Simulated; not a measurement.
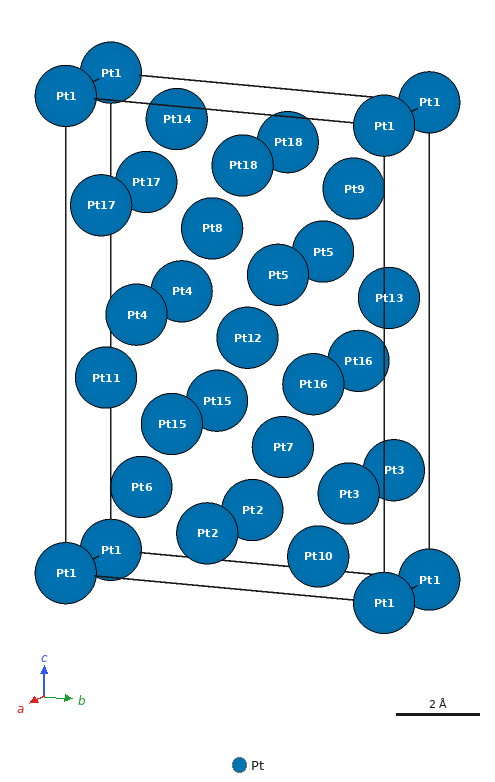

**Figure 1.** The input geometry (spheres-only view of the cell of the calculation, seen slightly off an axis; atoms are numbered from 1 in the order of the input). An atom can appear more than once, as a periodic image.

**Run report: Pt, single-point calculation (part 1 of 2)**

Pt (Fm-3m, 18 atoms in the cell), computed with DFT PBE, scalar-relativistic, plane waves, PAW, no spin polarisation.

The structure derives from an entry of the Crystallography Open Database. It belongs to a series of runs on one base structure; here: bulk in the cell of the (2 2 1) plane. Figures and captions count atoms from 1; the log counts them from 0 in places.

**Log**
```
Engine: dft, x86_64-unknown-linux-gnu
Pseudopotentials: kind: paw
Pseudopotential: Pt, paw, valence charge 18, recommended cutoff 420 eV (normal), Pt.paw
Functional definition: PBE
  parameter kappa = 0.804
  parameter beta = 0.06672455060314922
  exchange = pbe_x(kappa = kappa, mu = beta*pi^2/3)
  correlation = pbe_c(beta = beta)
Crystal: 18 atoms, lattice volume = 281.593 Å³
Basis set: ecut = 420 eV, 5543 PW (Γ), exchange–correlation on 40×120×160 points (8 copies of the dense FFT grid, shifted against one another)
Bands: 195, of which v1, the nominal top of the filled ones, is band 162 counted from 1 (161 counted from 0)
Symmetry: 72 space group operations
Space group: Fm-3m (ITA 225), of the structure as read, at distance tolerance 6.6e-5 Å
k-points: 70 of 192
Non-local potential: Pt, projectors of the file, l = 0: 3, l = 1: 2, l = 2: 2, l = 3: 1
PAW form: soft (Blöchl's): semilocal exchange-correlation on the pseudo side does not see the compensation charge
PAW one-centre angular grid: Pt, 590 points (default); XC on 64 Gauss nodes
Initial density: superposition of atomic densities (neutral atoms: chi_scale 0, normalization atom), corrected by the library's trained network
Initial wavefunctions: pseudopotential atomic-orbital guess
Functional: x = pbe(κ = 0.804, μ = 0.2195149727645171), c = pbe(β = 0.06672455060314922)
SCF iter   1: F=—  HF=-225414.351998 eV  |F-HF|=—  |Δ(HF+E_count)|=         —  Δρ=3.61e-3  dr2=6.50e-3  ethr=1.77e-3  ⟨swp⟩=5.0  Hψ=44759  notcnv=0  defer=775
preconditioner: auto → Kerker (q_TF=auto, 2.793 Å⁻¹)  [metal: Δε(μ)=0.000 eV  Ē_g=8.409 eV  σ=0.100 eV  W_gap=0.00  n_scr=110 (ndim 8)  ℏωp=29.7 eV  f_vac=0.000  D(μ)=39.22/eV (n_scr^D=610)]
SCF iter   2: F=—  HF=-225414.365270 eV  |F-HF|=—  |Δ(HF+E_count)|=   1.33e-2  Δρ=1.97e-3  dr2=1.99e-3  ethr=2.01e-6  ⟨swp⟩=3.3  Hψ=28482  notcnv=0  defer=828
SCF iter   3: F=—  HF=-225414.368474 eV  |F-HF|=—  |Δ(HF+E_count)|=   3.20e-3  Δρ=1.34e-4  dr2=1.81e-5  ethr=6.13e-7  ⟨swp⟩=2.0  Hψ=18085  notcnv=0  defer=828
SCF iter   4: F=—  HF=-225414.367543 eV  |F-HF|=—  |Δ(HF+E_count)|=   9.31e-4  Δρ=3.89e-5  dr2=2.69e-6  ethr=5.59e-9  ⟨swp⟩=2.1  Hψ=18179  notcnv=0  defer=828
SCF iter   5: F=—  HF=-225414.367544 eV  |F-HF|=—  |Δ(HF+E_count)|=   6.26e-7  Δρ=8.93e-6  dr2=2.13e-7  ethr=8.29e-10  ⟨swp⟩=2.0  Hψ=16370  notcnv=0  defer=828
SCF iter   6: F=-225414.367544 eV  HF=-225414.367544 eV  |F-HF|=2.94e-9  |Δ(HF+E_count)|=   1.19e-9  Δρ=2.63e-6  dr2=1.37e-8  ethr=3.09e-11  ⟨swp⟩=7.7  Hψ=47142  notcnv=0
SCF 1 converged in 6 iterations: F = -225414.367544 eV  dr2 = 1.37e-8
  greatest PAW one-centre occupation: 1.000 electrons in one spin orbital (limit 2), on the Pt atom at site 17 (counted from 0), in its partial waves of l = 0
```

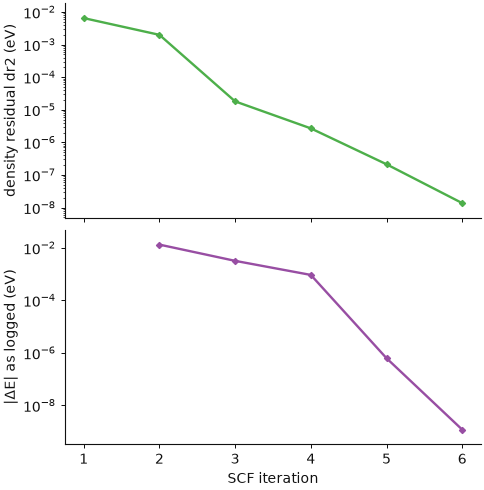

**Figure 2.** Convergence of the self-consistent field: density residual dr2 and size of the energy change against the SCF iteration. The residual falls at every step.

```
SCF converged after 6 iterations
Free energy (F): -225414.367544 eV
Harris-Foulkes:  -225414.367544 eV  (|F-HF|=2.94e-9)
Internal energy: -225414.171265 eV  (E = F + TS)
E sigma→0 (E₀):  -225414.269404 eV
Entropy (-TS):   -0.196279 eV (-10.904 meV/atom)
Fermi energy:    22.280399 eV
--- Per-component energies (eV) ---
  E_band       = -2616.130013
  E_kinetic    = 11466.142428
  E_local      = -27170.619876  (includes V_loc(G=0)·N_el)
  E_nonlocal   = 3596.474675
  E_hartree    = 10063.877650
  E_xc         = -4708.811489
  E_vxc        = -5446.820790  (∫ρ·V_xc dr)
  E_paw        = -170170.072914  (= ΣΔE_a)
  E_vpaw       = -5189.065328  (= ΣTr[D̂ρ^β])
  E_aug_tail   = 0.003666  (compensation charges beyond the density's cutoff)
  E_ewald      = -48491.165405
  E_smearing   = -0.196279  (= −TS)
  E_closure    = -0.000000  (closes the sum)
  Σ components = -225414.367544   (vs F -225414.367544, Δ=0.00e0)
--- Forces (eV/Å), atoms counted from 1 ---
  atom   1  Pt     0.00000000     0.00000000     0.00000000
  atom   2  Pt    -0.00000000    -0.00000000     0.00000000
  atom   3  Pt     0.00000000    -0.00000000     0.00000000
  atom   4  Pt    -0.00000000     0.00000000    -0.00000000
  atom   5  Pt     0.00000000    -0.00000000    -0.00000000
  atom   6  Pt    -0.00000000    -0.00000000    -0.00000000
  atom   7  Pt    -0.00000000     0.00000000    -0.00000000
  atom   8  Pt     0.00000000    -0.00000000     0.00000000
  atom   9  Pt    -0.00000000     0.00000000     0.00000000
  atom  10  Pt     0.00000000     0.00000000    -0.00000000
  atom  11  Pt    -0.00000000    -0.00000000     0.00000000
  atom  12  Pt    -0.00000000    -0.00000000     0.00000000
  atom  13  Pt     0.00000000     0.00000000    -0.00000000
  atom  14  Pt     0.00000000     0.00000000    -0.00000000
  atom  15  Pt    -0.00000000    -0.00000000     0.00000000
  atom  16  Pt     0.00000000    -0.00000000     0.00000000
  atom  17  Pt    -0.00000000    -0.00000000     0.00000000
  atom  18  Pt     0.00000000    -0.00000000    -0.00000000
  max |Σ_I F_I| component: 5.95e-26 eV/Å
--- Stress (GPa, compression-positive) ---
       -0.249586       0.000000       0.000000
        0.000000       0.046461       0.064714
       -0.000000       0.064714       0.114251
  P = ⅓ Tr σ = -0.0296 GPa (-0.296 kbar)
--- Band table (eV; the first three rows and the last of 70) ---
  k-point 0: bands = ["-76.0888", "-76.0798", "-76.0798", "-76.0722", "-76.0722", "-76.0680", "-76.0680", "-76.0662", "-76.0662", "-76.0638", "-76.0638", "-76.0589", "-76.0589", "-76.0587", "-76.0587", "-76.0532", "-76.0532", "-76.0519", "-30.4953", "-30.4749", "-30.4749", "-30.4707", "-30.4707", "-30.4447", "-30.4447", "-30.4418", "-30.4418", "-30.4146", "-30.4146", "-30.3564", "-30.3564", "-30.3166", "-30.3166", "-30.3000", "-30.3000", "-30.2645", "-30.2594", "-30.2403", "-30.2403", "-30.2355",
      "-30.2355", "-30.2330", "-30.2330", "-30.2252", "-30.2252", "-30.1973", "-30.1973", "-30.1969", "-30.1969", "-30.1965", "-30.1965", "-30.1928", "-30.1928", "-30.1798", "-30.1798", "-30.1717", "-30.1717", "-30.1639", "-30.1639", "-30.1590", "-30.1590", "-30.1536", "-30.1536", "-30.1490", "-30.1490", "-30.1346", "-30.1346", "-30.1228", "-30.1228", "-30.1081", "-30.1040", "-30.1030", "12.4574", "13.7855", "13.7855", "14.9287", "14.9287", "15.1279", "15.1279", "15.5851",
      "15.6538", "15.6538", "15.6963", "15.6963", "16.0213", "16.0457", "16.0457", "16.1233", "16.1233", "16.2674", "16.2674", "16.9736", "16.9736", "17.1390", "17.1390", "17.5487", "17.5487", "18.0962", "18.0962", "18.1532", "18.1532", "18.2509", "18.2509", "18.5839", "18.5839", "18.7024", "18.7031", "18.7058", "18.8906", "18.8906", "18.8924", "18.8924", "19.0301", "19.0301", "19.0645", "19.0645", "19.0885", "19.0885", "19.1085", "19.1085",
      "19.1158", "19.1158", "19.1832", "19.1832", "19.1940", "19.1940", "19.2785", "19.2785", "19.2979", "19.2979", "19.3789", "19.3789", "19.4558", "19.4558", "19.7036", "19.7036", "19.7525", "19.7525", "20.2513", "20.2513", "20.4095", "20.4095", "20.5237", "20.5237", "20.7382", "20.7391", "20.9254", "20.9254", "21.0049", "21.0049", "21.2796", "21.2796", "21.3160", "21.3160", "21.4582", "21.4582", "21.5040", "21.5040", "21.5070", "21.5070",
      "21.7882", "21.7882", "21.8251", "21.8251", "22.2832", "22.3553", "22.3553", "22.3754", "22.3754", "22.7424", "22.7460", "22.9821", "22.9821", "24.1227", "24.6974", "24.6974", "24.8060", "24.8060", "27.0317", "27.0317", "28.5298", "28.5298", "28.8495", "28.8495", "28.9094", "28.9094", "30.7823", "31.1324", "31.1324", "32.3406", "32.3406", "33.3735", "33.3735", "33.5614", "33.5620"]
```

Timing: the PBE single point behind this (18 atoms in its input) needed 16 s of wall time on 4 threads of AMD EPYC 9R45 (Zen 5), with a peak memory of 3 GiB. The command was `dft run input.yaml --threads 4 --pin off --max-ram 11264MiB --backend cpu --events-out ev --progress --plain --runs-dir out`. The host was shared with other jobs. The program was a development build.
